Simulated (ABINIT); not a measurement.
# Mg₂Si: electron bands

Mg₂Si in the cubic space group Fm3̄m, a = 6.350 Å. These bands were taken from a PBE calculation by ABINIT (a plane-wave cutoff of 1034 eV). Dots are the computed points. Zero is the top of the valence band.

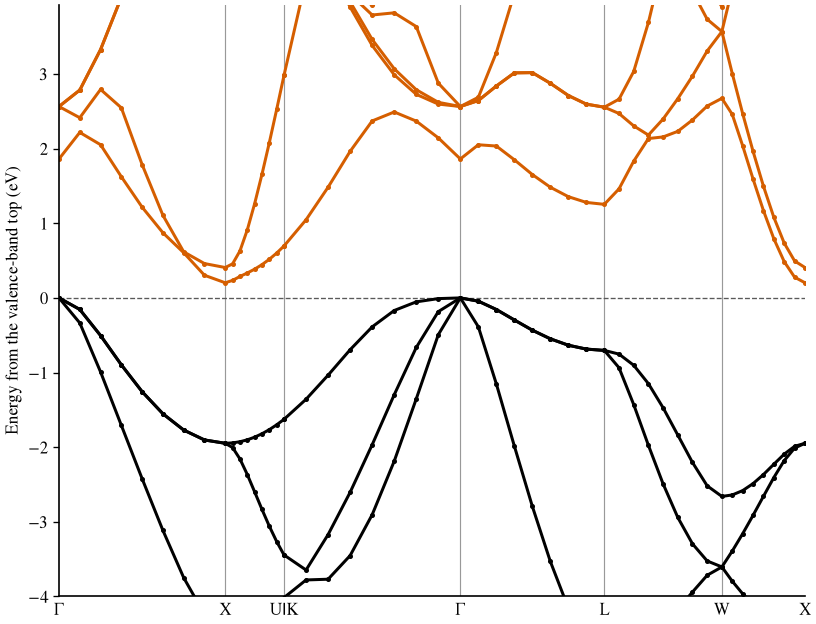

## Questions

1. Where on the path is the highest filled state?
2. Where does the lowest empty state lie?
3. Is the gap on this path direct, and how large is it?

## Answers

1. At Γ.
2. At X.
3. Indirect, 0.20 eV; the smallest vertical gap is 1.86 eV.

Gaps from PBE tend to fall short of measured ones, often by a third or more.

Measured cost of this study's runs, whether or not they are used above (ABINIT, PBE, Mg2Si, 3 atoms, cutoff 38 Ha), all on 8 MPI ranks of Arm Neoverse V1, shared host:

| run | k-mesh | wall time |
| --- | --- | --- |
| SCF | 6×6×6 | 7.5 s |
| bands | – | 10 s |

Each time is that of one step. Some steps read the files of earlier runs, which need not all be listed here.
